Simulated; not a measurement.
**Geometry relaxation of Lu2Ni3B6 (part 1 of 4)**

Lu2Ni3B6 (11 atoms in the cell), computed with DFT r2SCAN, scalar-relativistic, plane waves, PAW, spin-polarised.

The structure derives from an entry of the Crystallography Open Database. Figures and captions count atoms from 1; the log counts them from 0 in places.

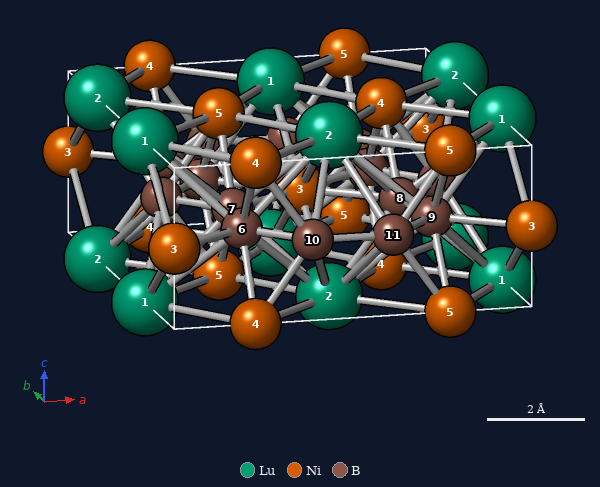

The starting structure (ball-and-stick view of the cell 2 times as large as that of the calculation, set on its symmetry axes, seen slightly off an axis; atoms are numbered from 1 in the order of the input).

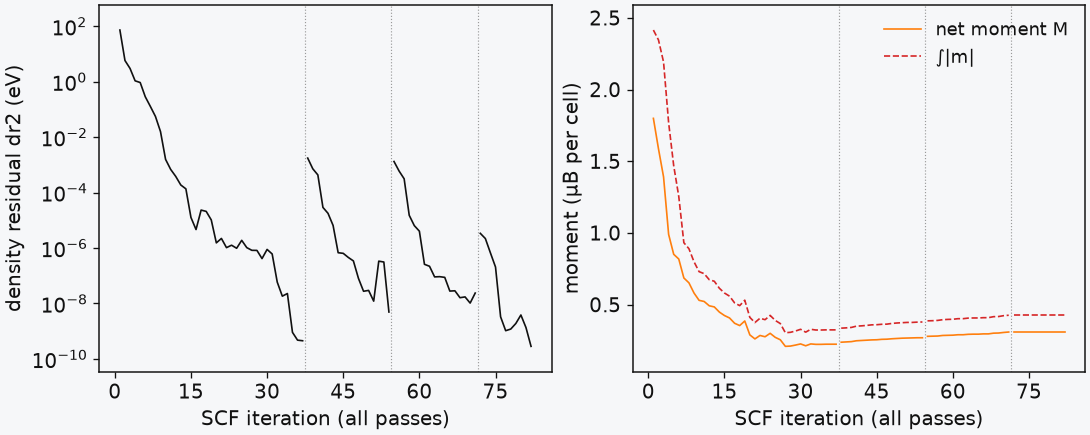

Convergence of the self-consistent field: density residual dr2 and magnetic moment against the SCF iteration. The dotted lines part the SCF passes of the relaxation: geometry steps, rejected trials and re-solves on a re-selected basis. The passes take 37, 17, 17 and 11 iterations. The net moment goes from 1.8 to 0.3 μB per cell.

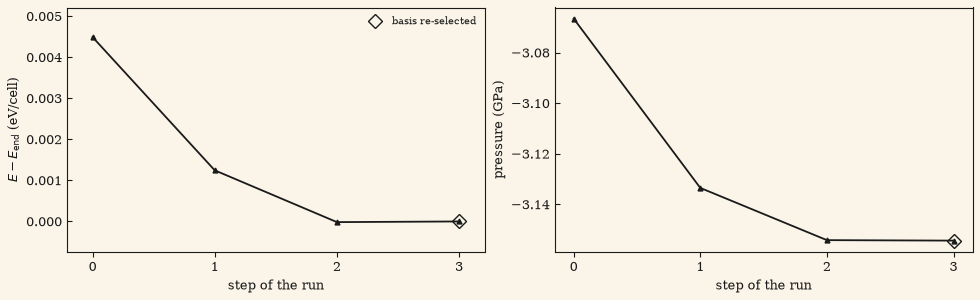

Progress of the relaxation, step by step (the first geometry is step 0 here and step 1 in the log). Over 2 geometry steps the energy falls by 4.5 meV per cell of the calculation. The largest force component goes from 0.17 to 0.017 eV/Å. Pressure: −3.07 GPa at the start and −3.15 GPa at the end. The largest moves relative to the cell, 0.010 Å, are those of Ni4 and Ni5. Largest moves by element: Ni 0.010 Å, B 0.005 Å, Lu 0.002 Å. Distances before and after: B6–B7 1.718 → 1.733 Å, Lu1–Ni4 2.832 → 2.841 Å, B10–B11 1.714 → 1.722 Å, Ni4–B6 2.149 → 2.144 Å. The space group stays Cmmm (No. 65). A last SCF at the same geometry on a re-selected plane-wave basis shifts the energy by +0.0 meV per cell of the calculation. (Atoms are counted from 1 in the order of the input.)

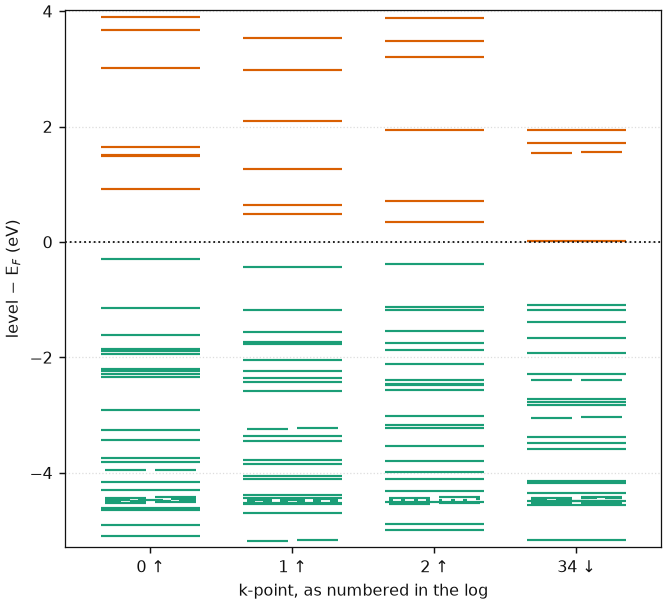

Kohn–Sham levels near the Fermi level (dotted) at the few k-points that the log prints; levels within 0.02 eV of each other stand side by side. The system is metallic on the full mesh.

The input and output of the run follow.

### Input
```yaml
crystal:
  lattice:
    - [3.8156870343, -4.2927361179, 0.0]
    - [3.8156870343, 4.2927361179, 0.0]
    - [0.0, 0.0, 3.4276319749]
  atoms:
    - { symbol: Lu, position: [0.723903369, 0.276096631, 0.0] }
    - { symbol: Lu, position: [0.276096631, 0.723903369, 0.0] }
    - { symbol: Ni, position: [0.0, 0.0, 0.5], spin: 0.8 }
    - { symbol: Ni, position: [0.2275709705, 0.2275709705, 0.0], spin: 0.8 }
    - { symbol: Ni, position: [0.7724290295, 0.7724290295, 0.0], spin: 0.8 }
    - { symbol: B, position: [0.0828185111, 0.3848075568, 0.5] }
    - { symbol: B, position: [0.9171814889, 0.6151924432, 0.5] }
    - { symbol: B, position: [0.3848075568, 0.0828185111, 0.5] }
    - { symbol: B, position: [0.6151924432, 0.9171814889, 0.5] }
    - { symbol: B, position: [0.3876915422, 0.3876915422, 0.5] }
    - { symbol: B, position: [0.6123084578, 0.6123084578, 0.5] }
basis:
  ecutwfc: 500
  ecutrho_ratio: 4
kpoints:
  mp_grid: { grid: [4, 4, 8] }
hamiltonian:
  xc: r2scan
scf:
  occupations: { method: gaussian, width: 0.05 }
output:
  forces: true
  stress: true
  eigenvalues: true
  populations: true
magnetization:
  spin_polarized: true
relax:
  f_tol: 0.02
  max_steps: 40
  cell: { stress_tol: 0.2, fix: [volume] }
```

Command:
```bash
dft run input.yaml --threads 4 --pin off --max-ram 8192MiB --backend cpu --events-out ev --progress --plain --runs-dir out
```

### What the program printed
```
Lu: projections on atomic orbitals take those of the free atom [Kr 4d10] 4f14 5s2 5p6 5d1 6s2, of charge +0.00 (hamiltonian.pseudopotentials.projection_atoms); the dataset's partial waves leave at most 5.1e-5 of an orbital's norm unspanned inside its sphere
Engine: dft, aarch64-unknown-linux-gnu
Pseudopotentials: kind: paw
Pseudopotential: Lu, paw, valence charge 25, recommended cutoff 500 eV (meta_gga), Lu.paw
Pseudopotential: Ni, paw, valence charge 18, recommended cutoff 500 eV (meta_gga), Ni.paw
Pseudopotential: B, paw, valence charge 3, recommended cutoff 500 eV (meta_gga), B.paw
Functional definition: r2SCAN
  parameter k0 = 0.174
  parameter k1 = 0.065
  parameter a1 = 4.9479
  exchange = r2scan_x(k0 = k0, k1 = k1, a1 = a1)
  correlation = r2scan_c
Crystal: 11 atoms, lattice volume = 112.287 Å³
Basis set: ecut = 500 eV, 2851 PW (Γ), exchange–correlation on 180×180×100 points (64 copies of the dense FFT grid, shifted against one another)
Bands: 75, of which v1, the nominal top of the filled ones, is band 61 counted from 1 (60 counted from 0)
Symmetry: 8 space group operations
Space group: Cmmm (ITA 65), of the structure as read, at distance tolerance 4.8e-5 Å
Magnetic group: BNS 65.481 (UNI 579), of the structure as read, at distance tolerance 4.8e-5 Å
k-points: 35 of 128
Non-local potential: Lu, projectors of the file, l = 0: 3, l = 1: 2, l = 2: 2, l = 3: 3
Non-local potential: Ni, projectors of the file, l = 0: 3, l = 1: 2, l = 2: 3, l = 3: 1
Non-local potential: B, projectors of the file, l = 0: 2, l = 1: 2, l = 2: 1
PAW form: soft (Blöchl's): semilocal exchange-correlation on the pseudo side does not see the compensation charge
PAW frozen core: Lu, regenerated for the run's functional (the file was generated under x = pbe(κ = 0.804, μ = 0.2195149727645171), c = pbe(β = 0.06672455060314922))
PAW frozen core: Ni, regenerated for the run's functional (the file was generated under x = pbe(κ = 0.804, μ = 0.2195149727645171), c = pbe(β = 0.06672455060314922))
PAW frozen core: B, regenerated for the run's functional (the file was generated under x = pbe(κ = 0.804, μ = 0.2195149727645171), c = pbe(β = 0.06672455060314922))
PAW one-centre angular grid: Lu, 974 points (default); XC on 160 Gauss nodes
PAW one-centre angular grid: Ni, 590 points (default); XC on 160 Gauss nodes
PAW one-centre angular grid: B, 302 points (default); XC on 160 Gauss nodes
Initial density: superposition of atomic densities (chi_scale 0.1, normalization cell, long waves kept (reshape's long-wave potential 0.01 eV rms))
Starting moments: Σ|m| = 2.4 μB on 3 of 11 sites
Initial wavefunctions: pseudopotential atomic-orbital guess
Functional: x = r2scan, c = r2scan; τ floored in thin density (d = 2e-4 eV/Å³)
```

Time and hardware: the r2SCAN fixed-volume relaxation behind this (11 atoms in its input) took 4 min of wall time on 4 threads of Arm Neoverse V2, with a peak memory of 1.2 GiB. The host was shared, and the program was a development build.
